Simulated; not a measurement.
**B₂ (triplet): correlated methods under varied settings at distance B1–B2 = 1.562 Å**

What do other methods and options give for B₂ (triplet) at this geometry, and how long do they take?

Method: the settings change from run to run; program: unnamed code, Gaussian basis.

16 further runs of the same task are left out: 8 that didn't finish, 8 set aside as unsound or not needed.

**1. What is computed**

The geometry derives from a PBE0/def2-TZVP stationary point (not a proven minimum). One bond is set to the value named and the two fragments are kept rigid.

2 atoms, charge 0, spin multiplicity 3.

Atoms are counted from 1 here; the program's logs count them from 0.

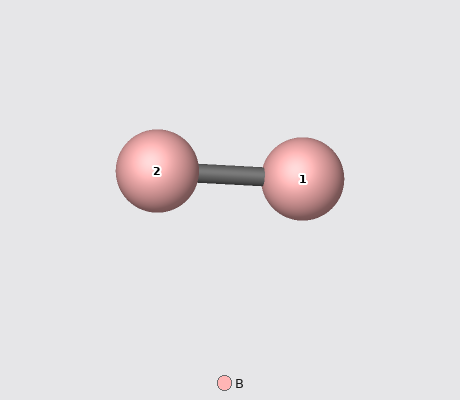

The structure; boron pink; atoms are numbered from 1 in the order of the file.

**2. HF/cc-pVDZ**

The input, in.yaml:

```yaml
crystal:
  periodic: [false, false, false]
  atoms:
    - {symbol: B, position_ang: [0.000000, 0.000000, 0.000000]}
    - {symbol: B, position_ang: [0.000000, 0.000000, 1.561787]}
basis:
  gaussian: {orbitals: cc-pVDZ}
magnetization: {spin_polarized: false, initial_magnetization: 2}
hamiltonian: {xc: hf}
output: {orbitals: {seedname: orbitals}}
```

Launch:

```sh
dft run in.yaml --threads 1 --pin off --events-out ev --progress --plain --max-ram 2393MiB
```

Log:

```text
Functional definition: HF
  name "HF"
  cite "Fock, Z. Phys. 61, 126 (1930) doi:10.1007/BF01340294"
  parent pbe
  exchange = exact_x
  correlation = 0
266 factors; integrals over basis functions are off by at most 1.4e-3 eV
mean field evaluation 1: about -1335.2503 eV, gradient 5.5e0 eV
mean field evaluation 2: about -1335.2532 eV, gradient 5.6e0 eV
mean field evaluation 4: about -1335.5638 eV, gradient 6.5e-1 eV
mean field evaluation 8: about -1335.5680 eV, gradient 1.6e-4 eV
mean field evaluation 16: about -1335.9273 eV, gradient 1.4e0 eV
mean field evaluation 32: about -1335.5629 eV, gradient 2.4e-1 eV
mean field evaluation 64: about -1332.7062 eV, gradient 1.7e1 eV
mean field evaluation 96: about -1335.4211 eV, gradient 1.3e-1 eV
mean field evaluation 128: about -1335.5004 eV, gradient 1.7e0 eV
mean field evaluation 160: about -1335.9830 eV, gradient 4.9e-6 eV
mean field -1335.98299034 eV, -49.0964693333 hartree, gradient 1.2e-6 eV, S^2 2.000000; 6 other end points of the search recorded, 0 dependent functions left out
reference -1335.98299034 eV, -49.0964693333 hartree; 6, 4 occupied and 22, 24 virtual orbitals, 266 factors
Total energy: -1335.98299034 eV, -49.0964693333 hartree
```

Run time: 0.4 s. Hardware: 1 thread of Arm Neoverse V1, shared host.

**3. CCSDTQ on UHF/STO-3G**

The input, in.yaml:

```yaml
crystal:
  periodic: [false, false, false]
  atoms:
    - {symbol: B, position_ang: [0.000000, 0.000000, 0.000000]}
    - {symbol: B, position_ang: [0.000000, 0.000000, 1.561787]}
basis:
  gaussian: {orbitals: STO-3G}
magnetization: {spin_polarized: true, initial_magnetization: 2}
correlation: {method: ccsdtq, electrons: outside_noble_gas}
accuracy: high
```

The command is unchanged.

Log:

```text
Functional definition: HF
  name "HF"
  cite "Fock, Z. Phys. 61, 126 (1930) doi:10.1007/BF01340294"
  parent pbe
  exchange = exact_x
  correlation = 0
149 factors; integrals over basis functions are off by at most 1.4e-8 eV
mean field evaluation 1: about -1315.5619 eV, gradient 2.6e0 eV
mean field evaluation 2: about -1315.5740 eV, gradient 2.5e0 eV
mean field evaluation 4: about -1315.6650 eV, gradient 2.1e-1 eV
mean field evaluation 8: about -1315.6659 eV, gradient 1.4e-2 eV
mean field evaluation 16: about -1315.6658 eV, gradient 4.5e-6 eV
mean field evaluation 32: about -1317.7249 eV, gradient 5.2e-9 eV
mean field evaluation 64: about -1315.6658 eV, gradient 1.2e-7 eV
mean field evaluation 96: about -1316.5858 eV, gradient 2.4e-7 eV
mean field evaluation 128: about -1316.1654 eV, gradient 2.0e-4 eV
mean field evaluation 160: about -1317.6230 eV, gradient 4.8e-1 eV
mean field evaluation 192: about -1317.4117 eV, gradient 3.1e0 eV
mean field evaluation 224: about -1317.7249 eV, gradient 2.4e-2 eV
mean field evaluation 256: about -1314.2163 eV, gradient 1.4e-1 eV
mean field evaluation 288: about -1316.4420 eV, gradient 4.7e-3 eV
mean field evaluation 320: about -1316.5861 eV, gradient 2.7e-2 eV
mean field evaluation 352: about -1316.4420 eV, gradient 1.4e-3 eV
mean field evaluation 384: about -1314.0539 eV, gradient 4.4e0 eV
mean field evaluation 416: about -1313.8115 eV, gradient 1.2e1 eV
mean field evaluation 448: about -1316.5858 eV, gradient 4.4e-4 eV
mean field evaluation 480: about -1316.2832 eV, gradient 2.8e0 eV
mean field evaluation 512: about -1313.1742 eV, gradient 1.9e-3 eV
mean field evaluation 544: about -1315.5602 eV, gradient 2.7e0 eV
mean field evaluation 576: about -1316.1701 eV, gradient 3.7e-2 eV
mean field evaluation 608: about -1316.2464 eV, gradient 3.0e0 eV
mean field evaluation 640: about -1314.1162 eV, gradient 1.3e0 eV
mean field evaluation 672: about -1314.5730 eV, gradient 3.2e-2 eV
mean field evaluation 704: about -1314.3663 eV, gradient 1.1e0 eV
mean field evaluation 736: about -1316.5888 eV, gradient 2.0e-1 eV
mean field evaluation 768: about -1314.2149 eV, gradient 1.1e-2 eV
mean field evaluation 800: about -1316.1663 eV, gradient 2.7e-2 eV
mean field evaluation 832: about -1313.1742 eV, gradient 2.3e-2 eV
mean field evaluation 864: about -1315.6657 eV, gradient 4.3e-2 eV
mean field evaluation 896: about -1317.6718 eV, gradient 7.1e-1 eV
mean field evaluation 928: about -1316.5858 eV, gradient 3.7e-3 eV
mean field evaluation 960: about -1316.4425 eV, gradient 2.6e-1 eV
mean field evaluation 992: about -1316.1760 eV, gradient 7.0e-1 eV
mean field evaluation 1024: about -1316.4055 eV, gradient 1.1e0 eV
mean field evaluation 1056: about -1315.6658 eV, gradient 1.9e-2 eV
mean field evaluation 1088: about -1313.1798 eV, gradient 1.5e0 eV
mean field evaluation 1120: about -1314.3462 eV, gradient 9.7e-1 eV
mean field evaluation 1152: about -1314.5700 eV, gradient 2.1e-2 eV
mean field evaluation 1184: about -1314.5728 eV, gradient 4.1e-2 eV
mean field evaluation 1216: about -1314.5542 eV, gradient 2.2e-1 eV
mean field evaluation 1248: about -1317.7274 eV, gradient 1.2e-1 eV
mean field evaluation 1280: about -1316.5825 eV, gradient 8.4e-1 eV
mean field evaluation 1312: about -1315.8472 eV, gradient 1.2e-2 eV
mean field evaluation 1344: about -1316.4420 eV, gradient 4.6e-4 eV
mean field evaluation 1376: about -1316.1602 eV, gradient 4.7e-2 eV
mean field -1317.72493128 eV, -48.4254980384 hartree, gradient 4.1e-8 eV, S^2 2.903451; 25 other end points of the search recorded, 0 dependent functions left out
determinant -1317.72493128 eV, -48.4254980384 hartree, with singles and doubles -1320.02603360 eV, -48.5100619892 hartree
determinant -1316.59507471 eV, -48.3839765755 hartree, with singles and doubles -1319.30408167 eV, -48.4835307449 hartree
determinant -1316.58576020 eV, -48.3836342735 hartree, with singles and doubles -1319.39532120 eV, -48.4868837359 hartree
determinant -1316.44200667 eV, -48.3783514286 hartree, with singles and doubles -1318.84306874 eV, -48.4665888322 hartree
determinant -1316.16633700 eV, -48.3682207551 hartree, with singles and doubles -1318.93143922 eV, -48.4698363875 hartree
determinant -1315.84419188 eV, -48.3563821402 hartree, with singles and doubles -1318.22642072 eV, -48.4439274354 hartree
determinant -1315.62911671 eV, -48.3484782736 hartree, with singles and doubles -1318.30422266 eV, -48.4467866042 hartree
determinant -1314.56997536 eV, -48.3095555469 hartree, with singles and doubles -1317.78714843 eV, -48.4277844767 hartree
determinant -1315.66581027 eV, -48.3498267370 hartree, with singles and doubles -1319.89181333 eV, -48.5051294849 hartree
2 core orbitals not correlated: weight in the atoms' cores, before any rotation towards them, 1.000 or more for the frozen orbitals, at most 0.000 for the correlated occupied ones
reference -1317.72493128 eV, -48.4254980384 hartree; 4, 2 occupied and 4, 6 virtual orbitals, 149 factors
second order -1.27523260 eV of doubles, -0.00000000 eV of singles
cycle   1  -1.65279654 eV  change   -3.8e-1 eV  update   8.0e-2
cycle   2  -1.98874544 eV  change   -3.4e-1 eV  update   5.4e-2
cycle   3  -2.15591305 eV  change   -1.7e-1 eV  update   3.9e-2
cycle   4  -2.31290222 eV  change   -1.6e-1 eV  update   3.1e-2
cycle   5  -2.46608872 eV  change   -1.5e-1 eV  update   2.3e-2
cycle   6  -2.54777774 eV  change   -8.2e-2 eV  update   1.5e-2
cycle   7  -2.57930832 eV  change   -3.2e-2 eV  update   9.0e-3
cycle   8  -2.59237604 eV  change   -1.3e-2 eV  update   6.9e-3
cycle   9  -2.59618160 eV  change   -3.8e-3 eV  update   5.7e-3
cycle  10  -2.60470299 eV  change   -8.5e-3 eV  update   5.2e-3
cycle  11  -2.60179164 eV  change    2.9e-3 eV  update   5.1e-3
cycle  12  -2.59494845 eV  change    6.8e-3 eV  update   5.2e-3
cycle  13  -2.59626476 eV  change   -1.3e-3 eV  update   5.2e-3
cycle  14  -2.60043266 eV  change   -4.2e-3 eV  update   5.1e-3
cycle  15  -2.60484935 eV  change   -4.4e-3 eV  update   5.1e-3
cycle  16  -2.60508925 eV  change   -2.4e-4 eV  update   5.1e-3
cycle  17  -2.60454972 eV  change    5.4e-4 eV  update   5.1e-3
cycle  18  -2.59788879 eV  change    6.7e-3 eV  update   5.1e-3
cycle  19  -2.58196311 eV  change    1.6e-2 eV  update   5.0e-3
cycle  20  -2.55438964 eV  change    2.8e-2 eV  update   4.6e-3
cycle  21  -2.51396837 eV  change    4.0e-2 eV  update   4.4e-3
cycle  22  -2.50088277 eV  change    1.3e-2 eV  update   4.7e-3
cycle  23  -2.50182969 eV  change   -9.5e-4 eV  update   2.9e-3
cycle  24  -2.50050328 eV  change    1.3e-3 eV  update   5.0e-3
cycle  25  -2.49355362 eV  change    6.9e-3 eV  update   2.6e-3
cycle  26  -2.49626486 eV  change   -2.7e-3 eV  update   2.3e-3
cycle  27  -2.49558114 eV  change    6.8e-4 eV  update   9.6e-4
cycle  28  -2.49920095 eV  change   -3.6e-3 eV  update   7.7e-4
cycle  29  -2.49903199 eV  change    1.7e-4 eV  update   6.0e-4
cycle  30  -2.49846749 eV  change    5.6e-4 eV  update   1.3e-4
cycle  31  -2.49872335 eV  change   -2.6e-4 eV  update   9.3e-5
cycle  32  -2.49878409 eV  change   -6.1e-5 eV  update   4.4e-5
cycle  33  -2.49887126 eV  change   -8.7e-5 eV  update   2.9e-5
cycle  34  -2.49885398 eV  change    1.7e-5 eV  update   1.6e-5
cycle  35  -2.49885916 eV  change   -5.2e-6 eV  update   6.9e-6
cycle  36  -2.49885522 eV  change    3.9e-6 eV  update   4.7e-6
cycle  37  -2.49885737 eV  change   -2.1e-6 eV  update   3.0e-6
cycle  38  -2.49885936 eV  change   -2.0e-6 eV  update   1.9e-6
cycle  39  -2.49886137 eV  change   -2.0e-6 eV  update   9.3e-7
cycle  40  -2.49886095 eV  change    4.2e-7 eV  update   5.3e-7
cycle  41  -2.49886064 eV  change    3.0e-7 eV  update   3.4e-7
cycle  42  -2.49886049 eV  change    1.6e-7 eV  update   1.1e-7
cycle  43  -2.49886028 eV  change    2.0e-7 eV  update   6.0e-8
cycle  44  -2.49886023 eV  change    5.0e-8 eV  update   3.4e-8
cycle  45  -2.49886024 eV  change   -1.0e-8 eV  update   3.1e-8
cycle  46  -2.49886026 eV  change   -1.7e-8 eV  update   2.6e-8
cycle  47  -2.49886030 eV  change   -3.7e-8 eV  update   1.8e-8
cycle  48  -2.49886036 eV  change   -6.0e-8 eV  update   8.6e-9
cycle  49  -2.49886037 eV  change   -1.4e-8 eV  update   3.9e-9
cycle  50  -2.49886038 eV  change   -5.8e-9 eV  update   2.4e-9
cycle  51  -2.49886038 eV  change  -4.8e-10 eV  update   1.3e-9
cycle  52  -2.49886038 eV  change   -4.0e-9 eV  update  7.6e-10
cycle  53  -2.49886038 eV  change  -5.5e-10 eV  update  3.1e-10
WARN: these amplitudes may be one of several solutions (largest doubles amplitude 0.61, level shift 0.00 eV)
Total energy: -1320.22379166 eV, -48.5173294637 hartree
```

It took 11 s on 1 thread of Arm Neoverse V1, shared host.

From the report: ⟨S²⟩ of the determinant 2.903 (pure triplet: 2.00); correlation -2.4989 eV; T1 0.149; largest double amplitude 0.61. The determinant is far from a pure spin state, so its energy mixes those of several spin states (harmless only where they are near-degenerate, as at dissociation). The report flags that the cluster equations may have other roots.

**4. MRCISD+Q(6,7)/cc-pVDZ**

The input, in.yaml:

```yaml
crystal:
  periodic: [false, false, false]
  atoms:
    - {symbol: B, position_ang: [0.000000, 0.000000, 0.000000]}
    - {symbol: B, position_ang: [0.000000, 0.000000, 1.561787]}
basis:
  gaussian: {orbitals: cc-pVDZ}
magnetization: {spin_polarized: false, initial_magnetization: 2}
correlation: {method: fic_mrcisd_q, electrons: valence, active_space: {window: {electrons: 6, orbitals: 7}, states: [{multiplicity: 3, weights: [1, 1, 1, 1]}], root: 0}}
scf: {lower_state_search: off}
```

Same command.

Log:

```text
Functional definition: HF
  name "HF"
  cite "Fock, Z. Phys. 61, 126 (1930) doi:10.1007/BF01340294"
  parent pbe
  exchange = exact_x
  correlation = 0
these checks for a lower state are left out or cut short: stability, starts, cluster_reference, orbital_swaps, neighbouring_geometries, increment
488 factors; integrals over basis functions are off by at most 1.5e-7 eV
mean field evaluation 1: about -1335.2503 eV, gradient 5.5e0 eV
mean field evaluation 2: about -1335.2532 eV, gradient 5.6e0 eV
mean field evaluation 4: about -1335.5638 eV, gradient 6.5e-1 eV
mean field evaluation 8: about -1335.5681 eV, gradient 1.6e-4 eV
mean field -1335.56805333 eV, -49.0812206795 hartree, gradient 5.2e-7 eV, S^2 2.000000; 0 other end points of the search recorded, 0 dependent functions left out
reference -1335.56805333 eV, -49.0812206795 hartree; 6, 4 occupied and 22, 24 virtual orbitals, 488 factors
state -1338.51994518 eV, -49.1897007039 hartree
state -1337.60063496 eV, -49.1559166764 hartree
state -1337.60063496 eV, -49.1559166764 hartree
state -1336.77960192 eV, -49.1257442687 hartree
contracted CI cycle   1: correlation 0.00000000 eV, 0.0000000000 hartree, residual 9.82e0 eV
contracted CI cycle   2: correlation -2.07657935 eV, -0.0763128835 hartree, residual 1.91e0 eV
contracted CI cycle   3: correlation -2.14619345 eV, -0.0788711547 hartree, residual 3.69e-1 eV
contracted CI cycle   4: correlation -2.14904736 eV, -0.0789760337 hartree, residual 8.04e-2 eV
contracted CI cycle   5: correlation -2.14917502 eV, -0.0789807252 hartree, residual 1.86e-2 eV
contracted CI cycle   6: correlation -2.14918172 eV, -0.0789809713 hartree, residual 3.98e-3 eV
contracted CI cycle   7: correlation -2.14918202 eV, -0.0789809824 hartree, residual 9.48e-4 eV
contracted CI cycle   8: correlation -2.14918203 eV, -0.0789809830 hartree, residual 2.39e-4 eV
state -1338.51994518 eV, -49.1897007039 hartree; corrected -1340.78557555 eV, -49.2729610845 hartree
contracted CI cycle   1: correlation 0.00000000 eV, 0.0000000000 hartree, residual 9.95e0 eV
contracted CI cycle   2: correlation -2.13590525 eV, -0.0784930703 hartree, residual 2.04e0 eV
contracted CI cycle   3: correlation -2.21729128 eV, -0.0814839517 hartree, residual 4.04e-1 eV
contracted CI cycle   4: correlation -2.22088499 eV, -0.0816160180 hartree, residual 8.95e-2 eV
contracted CI cycle   5: correlation -2.22104941 eV, -0.0816220605 hartree, residual 1.91e-2 eV
contracted CI cycle   6: correlation -2.22105688 eV, -0.0816223349 hartree, residual 3.85e-3 eV
contracted CI cycle   7: correlation -2.22105719 eV, -0.0816223464 hartree, residual 8.99e-4 eV
contracted CI cycle   8: correlation -2.22105721 eV, -0.0816223470 hartree, residual 2.04e-4 eV
contracted CI cycle   1: correlation 0.00000000 eV, 0.0000000000 hartree, residual 9.95e0 eV
contracted CI cycle   2: correlation -2.13590525 eV, -0.0784930703 hartree, residual 2.04e0 eV
contracted CI cycle   3: correlation -2.21729128 eV, -0.0814839517 hartree, residual 4.04e-1 eV
contracted CI cycle   4: correlation -2.22088499 eV, -0.0816160180 hartree, residual 8.95e-2 eV
contracted CI cycle   5: correlation -2.22104941 eV, -0.0816220605 hartree, residual 1.91e-2 eV
contracted CI cycle   6: correlation -2.22105688 eV, -0.0816223349 hartree, residual 3.85e-3 eV
contracted CI cycle   7: correlation -2.22105719 eV, -0.0816223464 hartree, residual 8.99e-4 eV
contracted CI cycle   8: correlation -2.22105721 eV, -0.0816223470 hartree, residual 2.04e-4 eV
state -1337.60063496 eV, -49.1559166764 hartree; corrected -1339.94777207 eV, -49.2421723743 hartree
state -1337.60063496 eV, -49.1559166764 hartree; corrected -1339.94777207 eV, -49.2421723743 hartree
contracted CI cycle   1: correlation 0.00000000 eV, 0.0000000000 hartree, residual 1.00e1 eV
contracted CI cycle   2: correlation -2.13429188 eV, -0.0784337798 hartree, residual 2.01e0 eV
contracted CI cycle   3: correlation -2.21477988 eV, -0.0813916593 hartree, residual 3.70e-1 eV
contracted CI cycle   4: correlation -2.21777502 eV, -0.0815017287 hartree, residual 7.84e-2 eV
contracted CI cycle   5: correlation -2.21790327 eV, -0.0815064418 hartree, residual 1.58e-2 eV
contracted CI cycle   6: correlation -2.21790838 eV, -0.0815066296 hartree, residual 3.27e-3 eV
contracted CI cycle   7: correlation -2.21790861 eV, -0.0815066380 hartree, residual 7.05e-4 eV
contracted CI cycle   8: correlation -2.21790862 eV, -0.0815066384 hartree, residual 1.50e-4 eV
contracted CI cycle   1: correlation 0.00000000 eV, 0.0000000000 hartree, residual 1.00e1 eV
contracted CI cycle   2: correlation -2.13429188 eV, -0.0784337798 hartree, residual 2.01e0 eV
contracted CI cycle   3: correlation -2.21477988 eV, -0.0813916593 hartree, residual 3.70e-1 eV
contracted CI cycle   4: correlation -2.21777502 eV, -0.0815017287 hartree, residual 7.84e-2 eV
contracted CI cycle   5: correlation -2.21790327 eV, -0.0815064418 hartree, residual 1.58e-2 eV
contracted CI cycle   6: correlation -2.21790838 eV, -0.0815066296 hartree, residual 3.27e-3 eV
contracted CI cycle   7: correlation -2.21790861 eV, -0.0815066380 hartree, residual 7.05e-4 eV
contracted CI cycle   8: correlation -2.21790862 eV, -0.0815066384 hartree, residual 1.50e-4 eV
state -1336.77960192 eV, -49.1257442687 hartree; corrected -1339.12061408 eV, -49.2117748788 hartree
Total energy: -1340.78557555 eV, -49.2729610845 hartree
Checks for a lower state left out: stability, starts, cluster_reference, orbital_swaps, neighbouring_geometries, increment
```

Wall time 2.3 s (1 thread of Arm Neoverse V1, shared host).

From the report: 148 determinants; active occupations (of the averaged states) 1.97, 1.58, 0.83, 0.74, 0.74, 0.07, 0.07.

(Part 1 of 2 ends here.)
